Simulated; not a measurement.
**A series of single points on Cr**

System: Cr (Im-3m, 1 atom in the cell).
Method: Kohn-Sham DFT of a periodic cell, HSE03, built-in PAW, spin-polarised.

The 6 runs differ only in the geometry, by an even scaling of the cell at fixed fractional positions. The structure derives from a Materials Project entry.

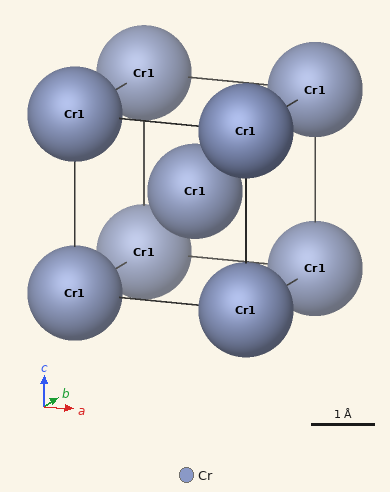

Figure 1. The structure of run 4 (spheres-only view of the cell 2 times as large as that of the calculation, set on its symmetry axes, seen slightly off an axis; atoms are numbered from 1 in the order of the input).

**Input of run 4**
```yaml
crystal:
  lattice:
    - [-1.4844496776, 1.4844496776, 1.4844496776]
    - [1.4844496776, -1.4844496776, 1.4844496776]
    - [1.4844496776, 1.4844496776, -1.4844496776]
  atoms:
    - { symbol: Cr, position: [0.0, 0.0, 0.0], spin: 3.0 }
hamiltonian:
  xc: { exchange: pbe, correlation: pbe, exx: { coeff: 0.25, omega: 0.3 } }
  pseudopotentials: { kind: paw }
magnetization:
  spin_polarized: true
kpoints:
  mp_grid: { grid: [6, 6, 6] }
scf:
  occupations: { method: fermi_dirac, width: 0.05 }
output:
  forces: true
  stress: true
  eigenvalues: true
```

Command:
```bash
dft run input.yaml --threads 2 --pin off --max-ram 5632MiB --backend cpu --events-out ev --progress --plain --runs-dir out
```

Run 5 differs from it as follows:
```diff
-    - [-1.4844496776, 1.4844496776, 1.4844496776]
-    - [1.4844496776, -1.4844496776, 1.4844496776]
-    - [1.4844496776, 1.4844496776, -1.4844496776]
+    - [-1.4942807567, 1.4942807567, 1.4942807567]
+    - [1.4942807567, -1.4942807567, 1.4942807567]
+    - [1.4942807567, 1.4942807567, -1.4942807567]
```

**Results, with one run withheld**

| run | volume per atom (Å³) | free energy per atom, from the lowest run given (meV) | pressure (GPa) |
| --- | --- | --- | --- |
| 1 | 12.299 | 0.00 | −24.78 |
| 2 | 12.561 | 43.34 | −28.20 |
| 3 | 12.823 | 91.92 | −31.22 |
| 4 | 13.084 | 145.12 | −33.90 |
| 5 | 13.346 | ? | ? |
| 6 | 13.608 | 263.49 | −38.35 |

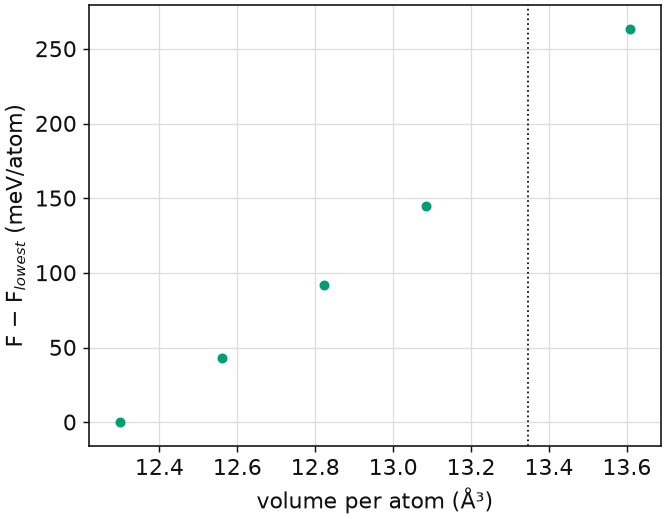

Figure 2. Free energy per atom of the runs given; the dotted line marks run 5.

Estimate the energy of run 5 from the others.

A cubic polynomial in V^(−2/3) (the Birch–Murnaghan form), fitted to the 5 runs given, misses them by at most 0.05 meV per atom. With x = V^(−2/3) − 0.18216 Å⁻², it reads F = 99.694 − 20941 x + 5.1828e+05 x² + 7.7082e+05 x³ (meV per atom). At run 5 it gives 202.51 meV per atom, and the run itself gives 202.54. The slope of the fit gives a pressure −dF/dV of −36.25 GPa there, and the run prints −36.26 GPa. The fit has no minimum inside this range.

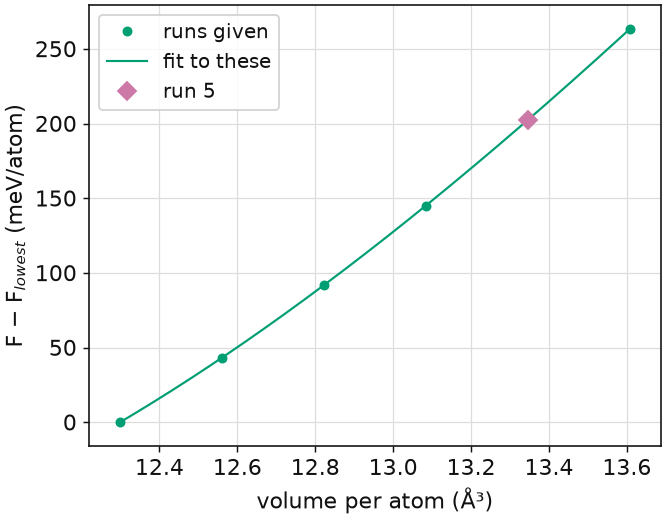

Figure 3. The fit and the withheld run.

**Output, shortened to warnings, some set-up lines, iterations and results (run 5)**
```
Warning: output.stress: scf.convergence.dr2_threshold = 1e-7 eV (the SCF's general default) is looser than the 1e-10 eV advised for a printed stress (1e-10 eV for each atom of the cell: 1). What an SCF threshold leaves in a stress goes as its square root, and in the free energy as the threshold itself, and one threshold admits the most on a small cell: of the crystals measured, under no hybrid …
Warning: output.stress: scf.exx.energy_threshold = 1e-6 eV is looser than the 1e-8 eV advised for a stress under a hybrid functional (1e-8 eV for each atom of the cell: 1). Every SCF of the exchange loop can meet its threshold on dr2 while the loop round them stops early: no threshold on dr2 bounds what that leaves in the stress. Set scf.exx.energy_threshold to 1e-8 eV or tighter. The threshold …
WARN: the starting moments were not kept: the SCF closed with an absolute magnetisation of 1.1e-4 μB, where they sum to 3 μB in size (1 site). That is at most 0.1 of that sum. Measured as dr2_m measures the in/out step, that magnetisation stands 1.5e-8 eV from none, at or under the dr2_threshold of 1.0e-7 eV: it is no larger than a step whose dr2_m would equal this threshold. The system may hold …
Basis set: ecut = 420 eV, 249 PW (Γ), exchange–correlation on 36×36×36 points (8 copies of the dense FFT grid, shifted against one another)
Symmetry: 48 space group operations
k-points: 16 of 216
Initial density: superposition of atomic densities (chi_scale 0.1, normalization cell)
[...]
SCF iter   1: F=—  HF=-3377.943455 eV  |F-HF|=—  |Δ(HF+E_count)|=         —  Δρ=3.06e-1 (↑3.06e-1 ↓1.10e-1)  dr2=6.29e0  dr2_m=4.82e0  M=0.920 μB ∫|m|=0.937 μB  β_m=0.30  …
SCF iter   2: F=—  HF=-3376.808482 eV  |F-HF|=—  |Δ(HF+E_count)|=    1.13e0  Δρ=1.20e-1 (↑1.20e-1 ↓1.19e-1)  dr2=9.46e-2  dr2_m=1.71e0  M=1.102 μB ∫|m|=1.123 μB  β_m=0.30  …
SCF iter   3: F=—  HF=-3377.003805 eV  |F-HF|=—  |Δ(HF+E_count)|=   1.95e-1  Δρ=1.17e-1 (↑1.17e-1 ↓1.11e-1)  dr2=5.62e-2  dr2_m=1.56e0  M=0.743 μB ∫|m|=0.798 μB  β_m=0.30  …
SCF iter   4: F=—  HF=-3377.186728 eV  |F-HF|=—  |Δ(HF+E_count)|=   1.83e-1  Δρ=1.07e-1 (↑9.58e-2 ↓1.07e-1)  dr2=1.78e-2  dr2_m=1.26e0  M=0.490 μB ∫|m|=0.566 μB  β_m=0.30  …
SCF iter   5: F=—  HF=-3377.337445 eV  |F-HF|=—  |Δ(HF+E_count)|=   1.51e-1  Δρ=9.04e-2 (↑9.04e-2 ↓8.22e-2)  dr2=9.63e-3  dr2_m=9.09e-1  M=0.333 μB ∫|m|=0.414 μB  β_m=0.30  …
[... 35 lines ...]
SCF iter   2: F=-3375.443093 eV  HF=-3375.443093 eV  |F-HF|=9.23e-11  |Δ(HF+E_count)|=  1.01e-10  Δρ=1.65e-6 (↑1.29e-6 ↓1.65e-6)  dr2=2.01e-10  dr2_m=6.36e-12  M=-0.000 μB …
SCF 7 converged in 2 iterations: F = -3375.443093 eV  dr2 = 2.01e-10
SCF iter   1: F=—  HF=-3375.443093 eV  |F-HF|=—  |Δ(HF+E_count)|=         —  Δρ=1.64e-6 (↑1.27e-6 ↓1.64e-6)  dr2=1.96e-10  dr2_m=6.43e-12  M=-0.000 μB ∫|m|=0.000 μB  β_m=0.30 …
SCF iter   2: F=-3375.443093 eV  HF=-3375.443093 eV  |F-HF|=3.96e-11  |Δ(HF+E_count)|=  4.46e-11  Δρ=1.14e-6 (↑8.42e-7 ↓1.14e-6)  dr2=8.98e-11  dr2_m=3.57e-12  M=-0.000 μB …
SCF 8 converged in 2 iterations: F = -3375.443093 eV  dr2 = 8.98e-11
hybrid outer 7: dexx = +1.316e-12 eV, tail = 3.75e-10 eV, Δε = 3.88e-6 eV (about 2.82e-5 eV left of the loop's levels), ΔF = 3.29e-31 eV/Å (tail 8.86e-31)
WARN: the starting moments were not kept: the SCF closed with an absolute magnetisation of 1.1e-4 μB, where they sum to 3 μB in size (1 site). That is at most 0.1 of that sum. Measured as dr2_m measures the in/out step, that magnetisation stands 1.5e-8 eV from none, at or under the dr2_threshold of …
this state was not tested for a lower state beside it, because the functional holds exact exchange (a hybrid, or Hartree-Fock), whose exchange loop this test does not read (fock_operator); the stability check (scf.self_checks: high) cannot read this state: a pseudopotential is PAW: the check reads …
hybrid SCF converged: 7 outer / 22 inner (+15 warm-up), last move |dexx| = 1.32e-12 eV, tail = 3.75e-10 eV
Magnetization: -0.0001 μB (6.9999 up, 7.0001 down)
Absolute magnetization: 0.0001 μB (∫|ρ↑−ρ↓|, with the PAW one-centre terms)
Spin contamination: 0.0000 ħ² per cell (⟨S²⟩ above its minimum at these occupations)
Per-site moments (μB) at R_I (Å): [(-0.00011043369757963193, 1.067620203942958)]
Free energy (F): -3375.443093 eV
Frozen-core exchange: fock
Harris-Foulkes:  -3375.443093 eV  (|F-HF|=3.96e-11)
Internal energy: -3375.435855 eV  (E = F + TS)
E sigma→0 (E₀):  -3375.439474 eV
Entropy (-TS):   -0.007238 eV (-7.238 meV/atom)
Fermi energy:    16.498501 eV
--- Per-component energies (eV) ---
[...]
```

Warnings of the run: some starting moments were not kept; the state was not tested for a lower one; the exchange loop's threshold is looser than advised for the stress; the SCF threshold is looser than advised for the printed stress; the exchange loop started without a semilocal seed. Points of doubt noted for this run: state may lie high. The k-point mesh is coarse for a cell of this size, so the results may not be converged.

Run times: 6 timed runs behind this (HSE03 single point) took 8.5 to 17 s of wall time each (median 9.9 s), on 2 threads of Arm Neoverse V2. The hosts were shared, and the program was a development build.
